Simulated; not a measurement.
**Molecular dynamics, with input and output: CH₄BrNSi (part 1 of 2)**

CH₄BrNSi, SMILES C=N[SiH2]Br, computed with RKS r2SCAN-d3bj/def2-SVP.

The geometry comes from this level: PBE0-D4/def2-TZVP.

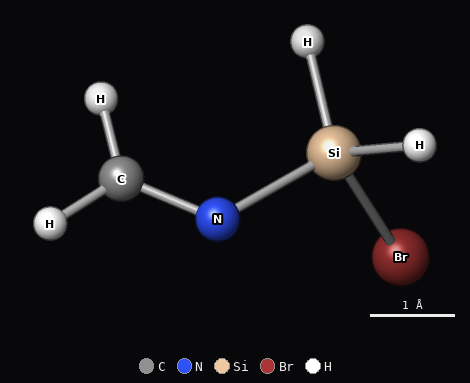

Figure 1. The input geometry (ball-and-stick view, seen at a tilt). Bond lengths as drawn: Br–Si 2.21 Å, C–H 1.10 Å, C–N 1.26 Å, H–Si 1.48 to 1.49 Å and N–Si 1.73 Å.

The input:
```yaml
crystal:
  periodic: [false, false, false]
  atoms:
    - {symbol: C, position_ang: [-0.183375, 1.524300, 0.065332]}
    - {symbol: N, position_ang: [-0.414595, 0.426455, 0.636964]}
    - {symbol: Si, position_ang: [0.239144, -1.079605, 0.076744]}
    - {symbol: Br, position_ang: [-1.445592, -2.355747, -0.580410]}
    - {symbol: H, position_ang: [0.441537, 1.636403, -0.835005]}
    - {symbol: H, position_ang: [-0.614920, 2.451058, 0.459579]}
    - {symbol: H, position_ang: [1.154227, -0.908929, -1.084794]}
    - {symbol: H, position_ang: [0.915776, -1.751036, 1.205791]}
basis:
  gaussian: {orbitals: def2-SVP}
hamiltonian: {xc: {name: r2SCAN}, dispersion: d3bj}
md: {timestep: 1 fs, n_steps: 20, ensemble: nvt_langevin, temperature: 300, initial_velocities: maxwell_boltzmann, friction: 0.01, seed: 941}
```

Hardware: 4 threads of Arm Neoverse V2, 23 GiB of memory available, shared host.

Launch command:
```bash
dft run in.yaml --threads 4 --pin off --events-out ev --progress --plain --max-ram 10444MiB
```

Output:
```
Warning: the engine holds no damping parameters fitted to this dispersion correction and functional, so the run takes those fitted to r2scan beside the three-body term, which d3bj leaves out (hamiltonian.dispersion, under Limitations)
Functional definition: r2SCAN
  name "r2SCAN"
  cite "Furness, Kaplan, Ning, Perdew & Sun, J. Phys. Chem. Lett. 11, 8208 (2020) doi:10.1021/acs.jpclett.0c02405"
  cite "Furness, Kaplan, Ning, Perdew & Sun, J. Phys. Chem. Lett. 11, 9248 (2020) doi:10.1021/acs.jpclett.0c03077"
  parent r2scan
  parameter k0 = 0.174
  parameter k1 = 0.065
  parameter a1 = 4.9479
  exchange = r2scan_x(k0 = k0, k1 = k1, a1 = a1)
  correlation = r2scan_c
1103 factors; their error is unknown
mean field evaluation 1: about -80497.0972 eV, gradient 4.4e1 eV
mean field evaluation 2: about -80485.8480 eV, gradient 7.9e1 eV
mean field evaluation 4: about -80501.4657 eV, gradient 7.2e0 eV
mean field evaluation 8: about -80501.4872 eV, gradient 2.1e-1 eV
mean field evaluation 16: about -80501.4873 eV, gradient 2.2e-5 eV
mean field -80501.48727569 eV, -2958.3750915137 hartree, gradient 2.2e-5 eV, S^2 0.000000; 0 other end points of the search recorded, 0 dependent functions left out
the calculation of the forces begins
reference -80501.48728457 eV, -2958.3750918399 hartree; 33, 33 occupied and 65, 65 virtual orbitals, 1103 factors
md step     0: t =     0.00 fs  T =   262.5 K  F+E_penalty+E_count = -80501.53948195 eV  E_kin = 0.271446 eV  (27 SCF iters)
these checks for a lower state are left out or cut short: starts, cluster_reference, orbital_swaps, neighbouring_geometries, increment
1103 factors; their error is unknown
mean field -80501.46459298 eV, -2958.3742579395 hartree, gradient 1.2e-5 eV, S^2 0.000000; 0 other end points of the search recorded, 0 dependent functions left out
[... from here on the field's lines of each further geometry are left out, up to the last ...]
md step     1: t =     1.00 fs  T =   246.3 K  F+E_penalty+E_count = -80501.51680225 eV  E_kin = 0.254722 eV  (31 SCF iters)
md step     2: t =     2.00 fs  T =   196.2 K  F+E_penalty+E_count = -80501.45016737 eV  E_kin = 0.202923 eV  (30 SCF iters)
md step     3: t =     3.00 fs  T =   163.6 K  F+E_penalty+E_count = -80501.38734307 eV  E_kin = 0.169129 eV  (31 SCF iters)
md step     4: t =     4.00 fs  T =   163.4 K  F+E_penalty+E_count = -80501.36650537 eV  E_kin = 0.168956 eV  (31 SCF iters)
md step     5: t =     5.00 fs  T =   185.8 K  F+E_penalty+E_count = -80501.39469012 eV  E_kin = 0.192133 eV  (31 SCF iters)
md step     6: t =     6.00 fs  T =   235.8 K  F+E_penalty+E_count = -80501.43936167 eV  E_kin = 0.243885 eV  (31 SCF iters)
md step     7: t =     7.00 fs  T =   272.2 K  F+E_penalty+E_count = -80501.44658020 eV  E_kin = 0.281506 eV  (31 SCF iters)
md step     8: t =     8.00 fs  T =   224.7 K  F+E_penalty+E_count = -80501.39969622 eV  E_kin = 0.232309 eV  (31 SCF iters)
md step     9: t =     9.00 fs  T =   196.2 K  F+E_penalty+E_count = -80501.35661884 eV  E_kin = 0.202928 eV  (30 SCF iters)
md step    10: t =    10.00 fs  T =   209.5 K  F+E_penalty+E_count = -80501.36916410 eV  E_kin = 0.216670 eV  (31 SCF iters)
md step    11: t =    11.00 fs  T =   252.9 K  F+E_penalty+E_count = -80501.38994758 eV  E_kin = 0.261564 eV  (31 SCF iters)
md step    12: t =    12.00 fs  T =   225.0 K  F+E_penalty+E_count = -80501.36808988 eV  E_kin = 0.232656 eV  (31 SCF iters)
md step    13: t =    13.00 fs  T =   215.1 K  F+E_penalty+E_count = -80501.34113361 eV  E_kin = 0.222381 eV  (30 SCF iters)
md step    14: t =    14.00 fs  T =   213.5 K  F+E_penalty+E_count = -80501.34398592 eV  E_kin = 0.220766 eV  (31 SCF iters)
md step    15: t =    15.00 fs  T =   257.3 K  F+E_penalty+E_count = -80501.37862264 eV  E_kin = 0.266028 eV  (31 SCF iters)
md step    16: t =    16.00 fs  T =   306.5 K  F+E_penalty+E_count = -80501.41207684 eV  E_kin = 0.316908 eV  (31 SCF iters)
md step    17: t =    17.00 fs  T =   269.7 K  F+E_penalty+E_count = -80501.40612437 eV  E_kin = 0.278860 eV  (28 SCF iters)
md step    18: t =    18.00 fs  T =   226.4 K  F+E_penalty+E_count = -80501.35503408 eV  E_kin = 0.234164 eV  (31 SCF iters)
md step    19: t =    19.00 fs  T =   179.3 K  F+E_penalty+E_count = -80501.27903572 eV  E_kin = 0.185461 eV  (31 SCF iters)
the calculation of the forces begins
reference -80501.19317035 eV, -2958.3642833418 hartree; 33, 33 occupied and 65, 65 virtual orbitals, 1103 factors
1103 factors; their error is unknown
mean field evaluation 192: about -80501.1932 eV, gradient 1.1e-4 eV
mean field -80501.19316160 eV, -2958.3642830202 hartree, gradient 1.7e-5 eV, S^2 0.000000; 1 other end points of the search recorded, 0 dependent functions left out
the calculation of the forces begins
reference -80501.19317035 eV, -2958.3642833418 hartree; 33, 33 occupied and 65, 65 virtual orbitals, 1103 factors
md step    20: t =    20.00 fs  T =   169.0 K  F+E_penalty+E_count = -80501.24571266 eV  E_kin = 0.174742 eV  (29 SCF iters)
```

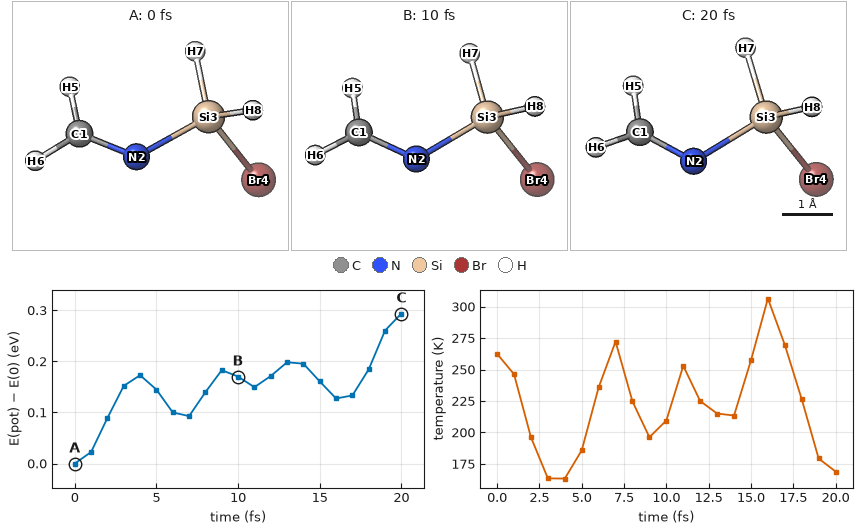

Figure 2. Frames of the molecular dynamics (ball-and-stick, seen at a tilt) above the curves, on which the letters mark them. The trajectory kept here has 21 frames over 20 fs. The temperature starts at 262 K, ranges from 163 to 306 K and averages 229 K over the second half. The potential energy ends 0.294 eV above its first value. After an unweighted best fit of the last frame on the first, the root-mean-square displacement is 0.12 Å.

```
Total energy: -80501.24572141 eV, -2958.3662145576 hartree
Atom 0 at    -0.165517     1.467056     0.150439 Å, force     1.107324    -0.671446    -1.142314 eV/Å
Atom 1 at    -0.517489     0.418100     0.746477 Å, force     0.563271    -1.578586     0.136106 eV/Å
Atom 2 at     0.217937    -1.082667     0.105270 Å, force     0.040847     1.248010    -1.522849 eV/Å
Atom 3 at    -1.433942    -2.331186    -0.623799 Å, force    -0.326796    -0.372915    -0.236228 eV/Å
Atom 4 at     0.446654     1.537534    -0.782159 Å, force    -0.035071    -0.270052    -0.030123 eV/Å
Atom 5 at    -0.342721     2.401451     0.575333 Å, force    -0.926196     2.327694     0.950562 eV/Å
Atom 6 at     1.213348    -0.728663    -1.091422 Å, force    -0.884439    -0.319538     1.030410 eV/Å
Atom 7 at     0.903442    -1.829141     1.121838 Å, force     0.461061    -0.363166     0.814436 eV/Å
Dipole moment:     0.336325     0.318199    -0.083971 e Å
```

Trajectory as extended XYZ (Å, eV, eV/Å), 21 frames, from step=0 to step=20:
```
8
Properties=species:S:1:pos:R:3:forces:R:3 step=0 time_fs=0.0 energy=-80501.53948 temperature=262.5
C    -0.1834    1.5243    0.0653    0.0061   0.2654  -0.0666
N    -0.4146    0.4265    0.6370   -0.2276  -0.3260   0.4079
Si    0.2391   -1.0796    0.0767    0.1077  -0.2505  -0.0245
Br   -1.4456   -2.3557   -0.5804   -0.1557  -0.1219  -0.0563
H     0.4415    1.6364   -0.8350    0.2351   0.1004  -0.3489
H    -0.6149    2.4511    0.4596   -0.1404   0.3705   0.1072
H     1.1542   -0.9089   -1.0848    0.1089   0.0175  -0.1123
H     0.9158   -1.7510    1.2058    0.0659  -0.0554   0.0935
8
Properties=species:S:1:pos:R:3:forces:R:3 step=1 time_fs=1.0 energy=-80501.51680 temperature=246.3
C    -0.1789    1.5210    0.0692   -0.7027   0.9879   0.5782
N    -0.4195    0.4223    0.6390   -0.1801  -0.0913   0.3848
Si    0.2357   -1.0814    0.0805    0.2473   0.0029  -0.7051
Br   -1.4441   -2.3542   -0.5827   -0.1882  -0.1611  -0.0679
H     0.4325    1.6252   -0.8323    0.3858   0.1688  -0.5108
H    -0.6273    2.4797    0.4764    0.3551  -0.6042  -0.3150
H     1.1682   -0.8934   -1.0974   -0.1601  -0.0457   0.2066
H     0.9148   -1.7425    1.1857    0.2429  -0.2574   0.4291
8
Properties=species:S:1:pos:R:3:forces:R:3 step=2 time_fs=2.0 energy=-80501.45017 temperature=196.2
C    -0.1748    1.5190    0.0732   -1.1827   1.3612   1.0062
N    -0.4243    0.4182    0.6413   -0.1146   0.2030   0.3335
Si    0.2326   -1.0827    0.0838    0.3647   0.2143  -1.2688
Br   -1.4430   -2.3524   -0.5850   -0.2150  -0.1958  -0.0790
H     0.4248    1.6156   -0.8337    0.4494   0.2182  -0.5540
H    -0.6350    2.5052    0.4929    0.6966  -1.2757  -0.6082
H     1.1815   -0.8772   -1.1092   -0.3874  -0.1073   0.4728
H     0.9157   -1.7375    1.1692    0.3891  -0.4180   0.6976
8
Properties=species:S:1:pos:R:3:forces:R:3 step=3 time_fs=3.0 energy=-80501.38734 temperature=163.6
C    -0.1711    1.5178    0.0779   -1.3810   1.4261   1.0773
N    -0.4299    0.4146    0.6442   -0.0268   0.4787   0.2734
Si    0.2300   -1.0835    0.0867    0.4972   0.3599  -1.6624
Br   -1.4420   -2.3504   -0.5870   -0.2373  -0.2268  -0.0901
H     0.4200    1.6062   -0.8415    0.3750   0.2407  -0.3791
H    -0.6383    2.5199    0.5050    0.8846  -1.6098  -0.7612
H     1.1933   -0.8601   -1.1217   -0.5801  -0.1675   0.7061
H     0.9179   -1.7366    1.1593    0.4684  -0.5014   0.8361
8
Properties=species:S:1:pos:R:3:forces:R:3 step=4 time_fs=4.0 energy=-80501.36650 temperature=163.4
C    -0.1677    1.5181    0.0835   -1.3599   1.1517   0.8542
N    -0.4366    0.4109    0.6472    0.0745   0.7801   0.2094
Si    0.2278   -1.0836    0.0890    0.6691   0.3744  -1.7721
Br   -1.4409   -2.3488   -0.5890   -0.2546  -0.2532  -0.1026
H     0.4179    1.5957   -0.8537    0.2088   0.2555  -0.0402
H    -0.6370    2.5203    0.5106    0.9342  -1.6278  -0.7783
H     1.2013   -0.8423   -1.1288   -0.7005  -0.2183   0.8508
H     0.9233   -1.7421    1.1579    0.4283  -0.4625   0.7787
8
Properties=species:S:1:pos:R:3:forces:R:3 step=5 time_fs=5.0 energy=-80501.39469 temperature=185.8
C    -0.1655    1.5190    0.0900   -1.1555   0.5389   0.4393
N    -0.4434    0.4062    0.6503    0.1684   1.1141   0.1543
Si    0.2261   -1.0831    0.0903    0.8468   0.2463  -1.6071
Br   -1.4397   -2.3474   -0.5910   -0.2712  -0.2773  -0.1161
H     0.4164    1.5855   -0.8661    0.0357   0.2627   0.3256
H    -0.6273    2.5065    0.5084    0.8108  -1.3196  -0.6332
H     1.2014   -0.8279   -1.1278   -0.7216  -0.2455   0.8786
H     0.9307   -1.7528    1.1645    0.2866  -0.3195   0.5587
8
Properties=species:S:1:pos:R:3:forces:R:3 step=6 time_fs=6.0 energy=-80501.43936 temperature=235.8
C    -0.1638    1.5207    0.0964   -0.7820  -0.5097  -0.0948
N    -0.4501    0.4012    0.6541    0.2632   1.4866   0.0837
Si    0.2250   -1.0825    0.0909    0.9837   0.0360  -1.2385
Br   -1.4385   -2.3460   -0.5929   -0.2874  -0.3004  -0.1303
H     0.4139    1.5763   -0.8773   -0.0997   0.2632   0.6381
H    -0.6081    2.4810    0.4994    0.4785  -0.6075  -0.3008
H     1.1949   -0.8186   -1.1164   -0.6475  -0.2432   0.7818
H     0.9401   -1.7660    1.1762    0.0912  -0.1251   0.2609
```

Time and hardware: the run behind this (8 atoms in its input) took 30 s of wall time on 4 threads of Arm Neoverse V2. The machine was shared, and the program was a development build.
